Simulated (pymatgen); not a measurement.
# Site occupancy in a powder pattern: Zn for Fe in Ba₃FeN₃

Ba₃FeN₃ in the hexagonal space group P6̄, a = 8.123 Å and c = 5.612 Å (computed by DFT). Kinematic patterns for neutrons of 1.594 Å, with 40 % of the Fe atoms replaced at random by Zn. Each pattern is scaled to its strongest line.

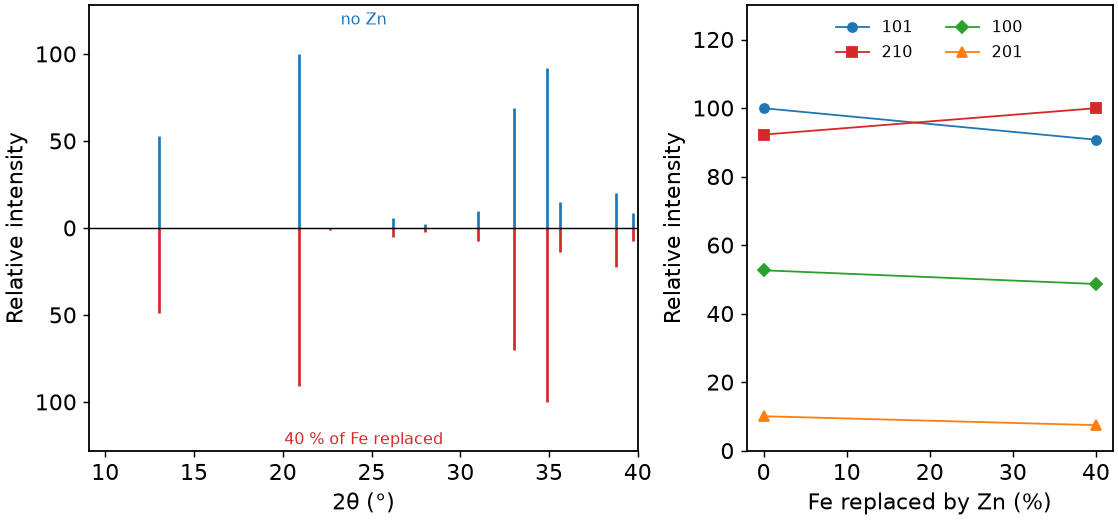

(101) at 20.94° changes most, from 100 % of the strongest line to 91 %. For neutrons Fe has a scattering length of 9.4 fm and Zn one of 5.7 fm, so the site's average goes to 7.9 fm. The cell was kept fixed, so the lines stay where they are; in a real solid solution the lattice constants would change too and shift them. Whether Ba₃FeN₃ takes this structure at room conditions isn't tested here.

Measured cost of the runs behind these results (pymatgen, neutron powder pattern, Ba3FeN3): 2 runs, 2.2 s each, on 1 thread of Arm Neoverse N1, shared host.
